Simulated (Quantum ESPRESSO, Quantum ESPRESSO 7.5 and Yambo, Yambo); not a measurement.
# AgBr (Bromargyrite): G0W0 on several meshes in Yambo

Aim: the GW shift of AgBr (Bromargyrite) against the k mesh.

Main program and level: Quantum ESPRESSO 7.5 and Yambo 5.3.0; PBE and many-body steps on it, plane waves.

## (1) Set-up

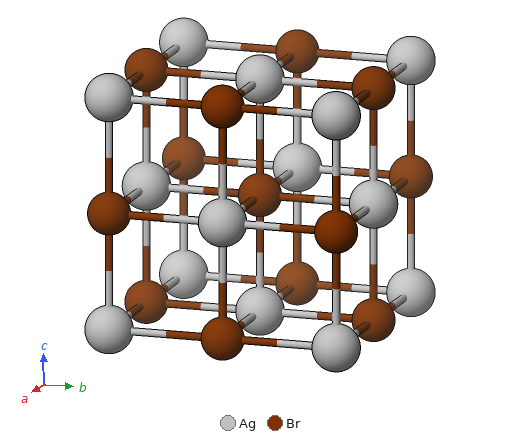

The cell as given, slightly off an axis (silver light grey, bromine brown). This picture shows the conventional cell, with its axes. Some periodic images of atoms are drawn too.

The cell and positions come from the Crystallography Open Database and are kept as given unless a step says otherwise.

## (2) Empty states on the mesh, 2×2×2 mesh, 161 bands

This step: Quantum ESPRESSO 7.5; DFT, PBE, plane waves, norm-conserving pseudopotentials.

The sums over transitions need many empty states on a uniform mesh; this step solves for them.

pw.in reads:

```
&control
  calculation = 'nscf'
  prefix = 'x'
  outdir = 'o'
  pseudo_dir = 'pseudo'
/
&system
  ibrav = 0
  nat = 2
  ntyp = 2
  ecutwfc = 76.0
  nbnd = 161
  force_symmorphic = .true.
/
&electrons
  conv_thr = 1e-9
  electron_maxstep = 80
  diago_full_acc = .true.
  diago_thr_init = 5e-6
/
ATOMIC_SPECIES
  Ag 107.87 Ag.upf
  Br 79.904 Br.upf
CELL_PARAMETERS angstrom
  0.0000000000 2.8872500000 2.8872500000
  2.8872500000 0.0000000000 2.8872500000
  2.8872500000 2.8872500000 0.0000000000
ATOMIC_POSITIONS crystal
  Ag 0.0000000000 0.0000000000 0.0000000000
  Br 0.5000000000 0.5000000000 0.5000000000
K_POINTS automatic
  2 2 2 0 0 0
```

Launch:

```console
> OMP_NUM_THREADS=1 mpirun -n 4 pw.x -nk 4 -in pw.in > pw.out
```

What it wrote:

```text
Program PWSCF v.7.5 starts

     This program is part of the open-source Quantum ESPRESSO suite
     for quantum simulation of materials; please cite
         "P. Giannozzi et al., J. Phys.:Condens. Matter 21 395502 (2009);
         "P. Giannozzi et al., J. Phys.:Condens. Matter 29 465901 (2017);
         "P. Giannozzi et al., J. Chem. Phys. 152 154105 (2020);
     in publications or presentations arising from this work. More details at

     Atomic positions and unit cell read from directory:
     o/x.save/

     Message from routine setup:
[...]
[... 9 further rows ...]
[...]
121.7295

          k =-0.7071 0.0000 0.0000 (  3612 PWs)   bands (ev):

[...]
67.0236  67.7612  67.8436  68.6143  68.6143  69.2028  71.4667  71.8229
     [... 9 further rows ...]
   120.0228 120.0655 120.0655 120.9629 121.5846 121.6955 121.6955 121.7637
   121.8322

     highest occupied, lowest unoccupied level (ev):     9.3930   10.0695

     XML data file, pseudopotentials, collected wavefunctions

=------------------------------------------------------------------------------=
   JOB DONE.
=------------------------------------------------------------------------------=
```

Elapsed: 5.7 s, on 4 MPI ranks of Arm Neoverse V2, shared host; peak memory 0.35 GiB.

Numbers from this step:

| Quantity | Value |
| --- | --- |
| gap | 0.6765 eV |
| k of the valence top | 0, 0, -0.5 |
| k of the conduction bottom | 0, 0, 0 |
| least direct gap | 2.544 eV |
| k points computed | 3 |
| lowest point of the top converged band, above the valence top | 109.2370 eV |

On this mesh the gap is 0.676 eV.

The density comes from a self-consistent run that is not shown.

## (3) Conversion and set-up

This step: Yambo 5.3.0; conversion and set-up on PBE, plane waves, norm-conserving pseudopotentials.

The states are converted to the many-body program's format and the q mesh is built.

Launch:

```console
> (cd o/x.save; p2y > p2y.log; mv SAVE ../..); yambo > setup.log
```

What it wrote:

```text
 Yambo, version 5.3.0

 [02] CORE Variables Setup
 =========================

  [02.01] Unit cells
  ==================

  Cell kind             :  FCC
  Atoms in the cell     :  Ag  Br
  number of Ag atoms    :  1
  number of Br atoms    :  1

  List of atomic masses
  Mass of Ag    :  107.8700
  Mass of Br    :  79.90400

  List of atomic coordinates    : [cc]
  Ag1       :  0.000000  0.000000  0.000000  order 1
  Br1       :  5.456112  5.456112  5.456112  order 2

  Alat factors          :  5.456112  5.456112  5.456112 [a.u.]
  Direct lattice volume :  324.8477 [a.u.]
[...]
0.000000  0.000000  0.000000  0.000000  0.000000  0.000000  0.000000  0.000000

 [03] Transferred momenta grid and indexing
 ==========================================

 IBZ Q-points                                      :  3
 BZ  Q-points                                      :   8

 K/Q-points units:
 rlu = crystal or reduced units; cc = cartesian coordinates; iku = interal k-units

 Q [1]          [rlu]:  0.000000  0.000000  0.000000
 Q [2]          [rlu]: -0.17474E-16 -0.17474E-16 -0.50000
 Q [3]          [rlu]: -0.74416E-17 -0.50000     -0.50000

  [03.01] X indexes
  =================

   [03.01.01] Sigma indexes
   ========================

 [06] Game Over & Game summary
```

## (4) 2×2×2

Now the one-shot GW correction: screening in the RPA, then the self-energy of the levels asked for.

This step: G0W0 on PBE, plane waves, norm-conserving pseudopotentials.

gw13.in reads:

```
HF_and_locXC
gw0
dyson
ppa
em1d
rim_cut
RandQpts= 1000000
RandGvec= 1 RL
EXXRLvcs= 76 Ry
VXCRLvcs= 304 Ry
Chimod= "HARTREE"
% BndsRnXp
 1 | 161 |
%
NGsBlkXp= 15.5 Ry
% LongDrXp
 1 | 1 | 1 |
%
% GbndRnge
 1 | 161 |
%
DysSolver= "n"
ExtendOut
PPAPntXp= 27.21138 eV
% QPkrange
 2 | 2 | 17 | 20 |
 1 | 1 | 17 | 20 |
%
```

Launch:

```console
> OMP_NUM_THREADS=1 mpirun -n 4 yambo -F gw13.in -J gw13 -C gw13 > gw13.log
```

What it wrote:

```text
 Yambo, version 5.3.0

 [02] CORE Variables Setup
 =========================

  [... cell, symmetries and grids as in the set-up ...]

  [02.05] Energies & Occupations
  ==============================

  [X] === General ===
  [X] Electronic Temperature                        :  0.000000  0.000000 [eV K]
  [X] Bosonic    Temperature                        :  0.000000  0.000000 [eV K]
  [X] Finite Temperature mode                       : no
  [X] El. density                                   :  0.74786E+24 [cm-3]
  [X] Fermi Level                                   :  9.392987 [eV]

  [X] === Gaps and Widths ===
  [X] Conduction Band Min                           :  0.676466 [eV]
  [X] Valence Band Max                              :  0.000000 [eV]
  [X] Filled Bands                                  :  18
  [X] Empty Bands                                   :   19  161
  [X] Direct Gap                                    :  2.544364 [eV]
  [X] Direct Gap localized at k                     :  1
  [X] Indirect Gap                                  :  0.676466 [eV]
  [X] Indirect Gap between kpts                     :  2  1
  [X] Last valence band width                       :  2.238986 [eV]
  [X] 1st conduction band width                     :  3.113749 [eV]

 [03] Transferred momenta grid and indexing
 ==========================================

 IBZ Q-points                                      :  3
 BZ  Q-points                                      :   8

 K/Q-points units:
 rlu = crystal or reduced units; cc = cartesian coordinates; iku = interal k-units

 Q [1]          [rlu]:  0.000000  0.000000  0.000000
 Q [2]          [rlu]: -0.17474E-16 -0.17474E-16 -0.50000
 Q [3]          [rlu]: -0.74416E-17 -0.50000     -0.50000

 [04] Coloumb potential Random Integration (RIM)
 ===============================================

  [04.01] RIM initialization
  ==========================

  * Diagonal components only detected *

  8 x (sBL volume)        :  0.763589 [a.u.]
  sBZ random points       :  1000000
  Points outside the sBZ  :   7996195
  RL volume               :  0.763589 [a.u.]
  Integrated volume       :  0.763953 [a.u.]

  [04.02] RIM integrals
  =====================

  Gamma point sphere radius             :  0.165795 [a.u.]
  Points outside the sphere             :   799659
  [Int_sBZ(q=0) 1/q^2]*(Vol_sBZ)^(-1/3) =:  7.764404
                                 should be <:  7.795600

  Summary of Coulomb integrals for non-metallic bands |Q|[au] RIM/Bare

  Q [1] 0.100000E-4 0.995998 * Q [2] 0.498652 1.063913
  Q [3] 0.575793 1.063520

 [05] Dipoles
 ============

  [05.01] Setup: observables and procedures
  =========================================

 [06] Dynamic Dielectric Matrix (PPA)
 ====================================

 [WR./gw13//ndb.pp]--------------------------------------------------------------
  Brillouin Zone Q/K grids (IBZ/BZ)                :   3   8   3   8
  RL vectors                                       :   4477 [WF]
  Coulomb cutoff potential                         : none
  Electronic Temperature                           :  0.000000 [K]
  Bosonic    Temperature                           :  0.000000 [K]
  PPA    diel. fun.  energies                      : Perdew, Burke & Ernzerhof(X)+Perdew, Burke & Ernzerhof(C)
  wavefunctions                                    : Perdew, Burke & Ernzerhof(X)+Perdew, Burke & Ernzerhof(C)
  Global Gauge                                     : length
  X matrix size                                    :   387
  X band range                                     :    1  161
  X e/h energy range                               : -1.000000 -1.000000 [eV]
  X Time ordering                                  : R
  X Hxc Kernel                                     : HARTREE
  X Drude frequency                                :  0.000000  0.000000
  X poles                                          :  100.0000 [o/o]
  RL vectors in the sum                            :   4477
  [r,Vnl] included                                 : yes
  Field direction                                  :  0.577350E-5  0.577350E-5  0.577350E-5
  BZ energy Double Grid                            : no
  BZ energy DbGd points                            : 0
  BZ Q point size factor                           : -1.000000
  X Optical Averaged directions                    : none

 [07] Local Exchange-Correlation + Non-Local Fock
 ================================================

 [VXC] Plane waves :  29123
 [EXS] Plane waves :   3719

 QP @ state[ 1 ] K range:  1  2
 QP @ state[ 1 ] b range:  17  20

 [xc] Functional : Perdew, Burke & Ernzerhof(X)+Perdew, Burke & Ernzerhof(C)
 [xc] LIBXC used to calculate xc functional
  PP Number of Atomic Species                      :  2
  NLCC RL compoments                               :  29123
  PP Number of Atomic Species                      :  2
  NLCC RL compoments                               :  29123

 [xc] E_xc :  -26.57791 [Ha]
      E_xc :  -53.15582 [Ry]

  Local XC kind (lXC) : Perdew, Burke & Ernzerhof(X)+Perdew, Burke & Ernzerhof(C)
  Non-Local XC kind (nlXC) : Hartree-Fock

  Corrections @ K [1] :  [eV]
 <17|nlXC|17> = -19.99298  0.84024E-17 <17|lXC|17> = -14.97752 -0.94397E-16
 <18|nlXC|18> = -19.99298 -0.71619E-17 <18|lXC|18> = -14.97752 -0.18882E-15
 <19|nlXC|19> = -6.767843 -0.14496E-17 <19|lXC|19> = -11.43892 -0.18882E-15
 <20|nlXC|20> = -6.321272  0.41669E-17 <20|lXC|20> = -11.50684  0.23575E-16

  Corrections @ K [2] :  [eV]
 <17|nlXC|17> = -26.29082  0.77285E-18 <17|lXC|17> = -20.97279  0.11793E-16
 <18|nlXC|18> = -26.29082 -0.12495E-17 <18|lXC|18> = -20.97279 -0.23580E-16
 <19|nlXC|19> = -4.762608 -0.19660E-17 <19|lXC|19> = -9.137120 -0.47205E-16
 <20|nlXC|20> = -9.431852  0.10397E-17 <20|lXC|20> = -14.47762  0.28027E-15

 [08] Dyson equation: Newton solver
 ==================================

  [08.01] G0W0 (W PPA)
  ====================

  [  GW  ] Bands range     :    1  161
  [GW/PPA] G damping       :  0.100000 [eV]

  QP @ state[ 1 ] K range:  1  2
  QP @ state[ 1 ] b range:  17  20

   Sc/G bands                                       :    1  161
   Sc/G damping                                     :  0.100000 ev
   Sc bands terminator                              : no
   Sx RL components                                 :   3719

   QP @ state[ 1 ] K range                          :  1  2
   QP @ state[ 1 ] b range                          :  17  20
   GF energies kind                                 : Perdew, Burke & Ernzerhof(X)+Perdew, Burke & Ernzerhof(C)
   GF WF`s kind                                     : Perdew, Burke & Ernzerhof(X)+Perdew, Burke & Ernzerhof(C)
   Xs energies kind                                 : Perdew, Burke & Ernzerhof(X)+Perdew, Burke & Ernzerhof(C)
   Xs WF`s kind                                     : Perdew, Burke & Ernzerhof(X)+Perdew, Burke & Ernzerhof(C)

 [11] Game Over & Game summary
```

Numbers from this step:

- G0W0 gap on the points computed: 2.068 eV
- starting gap on the mesh: 0.6765 eV
- k of the valence top: 0, 0, -0.5
- k of the conduction bottom: 0, 0, 0
- least direct G0W0 gap on the computed points: 4.459 eV
- Z at the valence top: 0.8022
- Z at the conduction bottom: 0.8233

The gap on the mesh goes from 0.68 eV to 2.07 eV, a correction of +1.39 eV.

## (5) Empty states on the mesh, 6×6×6 mesh, 161 bands

This step: Quantum ESPRESSO 7.5; DFT, PBE, plane waves, norm-conserving pseudopotentials.

Edit pw.in of step 2 so:

```diff
@@ -31,2 +31,2 @@
 K_POINTS automatic
-  2 2 2 0 0 0
+  6 6 6 0 0 0
```

Launch:

```console
> OMP_NUM_THREADS=1 mpirun -n 4 pw.x -nk 4 -in pw.in > pw.out
```

What it wrote:

```text
[banner, memory and clock lines left out]
Program PWSCF v.7.5 starts

     Atomic positions and unit cell read from directory:
     o/x.save/

     Message from routine setup:
     using ibrav=0 with symmetry is DISCOURAGED, use correct ibrav instead

     G-vector sticks info

     bravais-lattice index     =            0
     lattice parameter (alat)  =       7.7161  a.u.
     unit-cell volume          =     324.8477 (a.u.)^3
     number of atoms/cell      =            2
     number of atomic types    =            2
     number of electrons       =        36.00
[...]
118.6300

          k = 0.1179 0.1179-0.1179 (  3632 PWs)   bands (ev):

[...]
[... 9 further rows ...]
[...]
120.4991

          k = 0.2357 0.2357-0.2357 (  3633 PWs)   bands (ev):

[...]
68.2397  68.2397  68.5494  68.9640  68.9640  71.0678  71.6064  71.6064
     [... 9 further rows ...]
   115.4017 115.9192 117.1752 118.0018 118.0018 119.8823 119.8824 121.8806
   121.9806

          k =-0.3536-0.3536 0.3536 (  3648 PWs)   bands (ev):

     [... further k-points ...]

     highest occupied, lowest unoccupied level (ev):     9.3930   10.0695

     XML data file, pseudopotentials, collected wavefunctions
```

Run time: 21 s. Hardware: 4 MPI ranks; peak memory 0.4 GiB.

Numbers from this step:

| Property | Result |
| --- | --- |
| gap | 0.6765 eV |
| k of the valence top | 0, 0, -0.5 |
| k of the conduction bottom | 0, 0, 0 |
| least direct gap | 2.544 eV |
| k points computed | 16 |
| lowest point of the top converged band, above the valence top | 109.2370 eV |

On this mesh the gap is 0.676 eV.

[end of part 1 of 2]

[Paths, hosts, dates, memory and timing lines, banners, echoed tables and standing remarks are left out of the program output.]

[Logs are printed without paths, hosts, clocks, repeated set-up lines and the standing remarks that a program may print on its own settings, such as how far it seeks lower states.]

[Runs of the session that timed out or met a known fault of the program may be left out.]

[Hosts, paths, dates, database ids (printed as entryN), source tags and the programs' standing remarks are cut or masked in the printed files.]
